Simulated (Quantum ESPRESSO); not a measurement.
# Band structure of TiSe₂

TiSe₂ (space group P3̄m1, No. 164), with a = 3.536 Å and c = 6.004 Å. The plot shows bands computed with PBE in Quantum ESPRESSO (a plane-wave cutoff of 544 eV and 12 × 12 × 6 k-points). Dots are the computed points. Zero is the Fermi level.

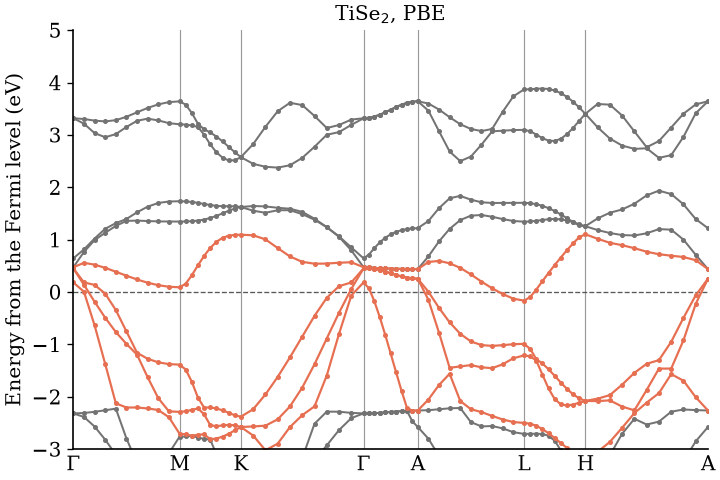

There is no gap: four bands pass through the Fermi level on the path. The lowest of them runs from −3.13 eV at H to 0.18 eV at Γ. Another, higher up, runs from −2.58 eV at K to 0.45 eV at Γ. The run leaves out spin–orbit coupling, which splits some of these bands by up to a few tenths of an eV.

Wall times in the study that this comes from, which may hold more runs than are used here (Quantum ESPRESSO's pw.x, PBE, TiSe2, 3 atoms, cutoff 544.2 eV), all on 4 MPI ranks of Arm Neoverse V2, shared host:

| run | k-mesh | wall time |
| --- | --- | --- |
| SCF | 12×12×6 | 16 s |
| bands at fixed density | – | 24 s |

Each time is that of one step. Some steps read the files of earlier runs, which need not all be listed here.

[This study's Quantum ESPRESSO runs used version 7.5.]
